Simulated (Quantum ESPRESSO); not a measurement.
# Electron–phonon coupling in Ir

Ir, cubic, space group Fm3̄m (No. 225); a = 3.803 Å. Computed with LDA in Quantum ESPRESSO: phonons by linear response on 4 × 4 × 4 wavevectors and couplings interpolated to a 32 × 32 × 32 mesh.

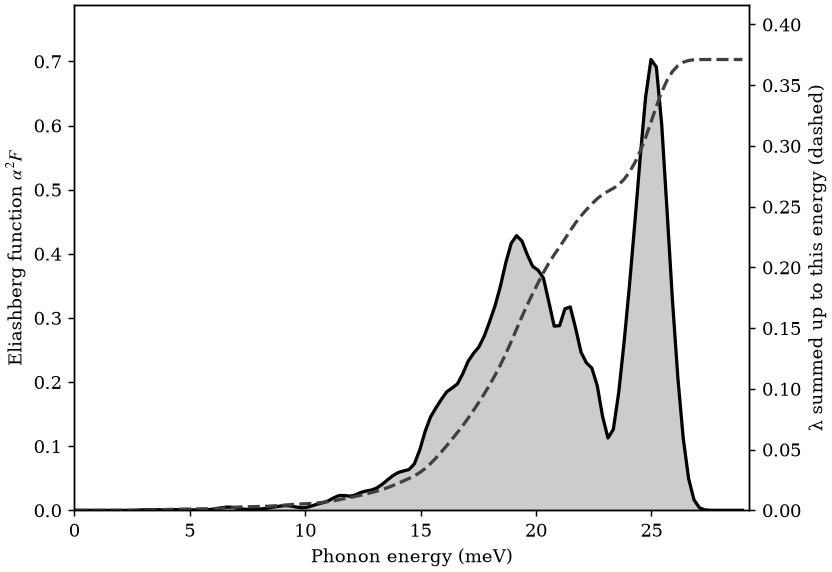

α²F counts the phonons at each energy, weighted by how strongly they scatter electrons at the Fermi level; λ is twice the integral of α²F(ω)/ω. The dashed line ends at λ = 0.37. Phonons under 20.0 meV supply half of it. The logarithmic mean of the phonon energies, weighted by the coupling, is 19.8 meV. With μ* = 0.1 for the Coulomb repulsion the Allen–Dynes formula turns these numbers into a superconducting transition near 0.6 K, an estimate that depends strongly on λ and μ*. The measured transition lies at 0.11 K.

Spin–orbit coupling is left out; with Ir in the crystal it can change these values noticeably.

Wall times in the study that this comes from, which may hold more runs than are used here (LDA, Ir, 1 atom, cutoff 761.9 eV), all on 8 MPI ranks of Arm Neoverse V2, shared host:

| program | run | k-mesh | q-mesh | fine q-mesh | dense mesh | wall time |
| --- | --- | --- | --- | --- | --- | --- |
| Quantum ESPRESSO's pw.x | SCF | 12×12×12 | – | – | – | 1.9 s |
| Quantum ESPRESSO's ph.x | phonons by linear response | 12×12×12 | 4×4×4 | – | – | 5.6 min |
| Quantum ESPRESSO's epw.x | Eliashberg function and coupling | 8×8×8 | 4×4×4 | 16×16×16 | 32×32×32 | 6.3 min |

Each time is that of one step. Some steps read the files of earlier runs, which need not all be listed here.

[This study's Quantum ESPRESSO runs used version 7.5.]
